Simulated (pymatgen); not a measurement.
# LiFePO₄F in two crystal structures

LiFePO₄F is shown here in two structures: triclinic P1̄ with a = 5.212 Å, b = 5.366 Å, c = 7.397 Å, α = 106.8°, β = 108.8° and γ = 97.9°, and orthorhombic Pna2₁ with a = 12.893 Å, b = 6.322 Å and c = 10.702 Å; both cells were computed by DFT. Both are simulations from the crystal structure: Cu Kα₁ radiation (1.5406 Å), from 2° to 30°, kinematic theory, the atoms at rest. Lines under 1 % of the strongest are left out.

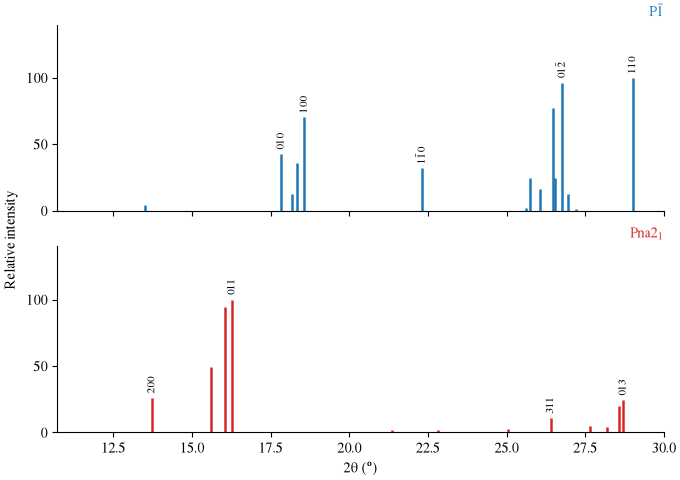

A line at 18.57° (70 %) points to P1̄: Pna2₁ has none within 0.6° of it. A line at 16.27° (100 %) points to Pna2₁: P1̄ has none within 0.6° of it. The P1̄ form takes 11.3 Å³ an atom, the Pna2₁ form 13.6 Å³. The simulation doesn't tell which of the two is stable.

Wall times of the underlying runs (pymatgen, X-ray powder pattern, LiFePO4F): 2 runs, 1.2 s each, on 1 thread of Arm Neoverse V2, shared host.
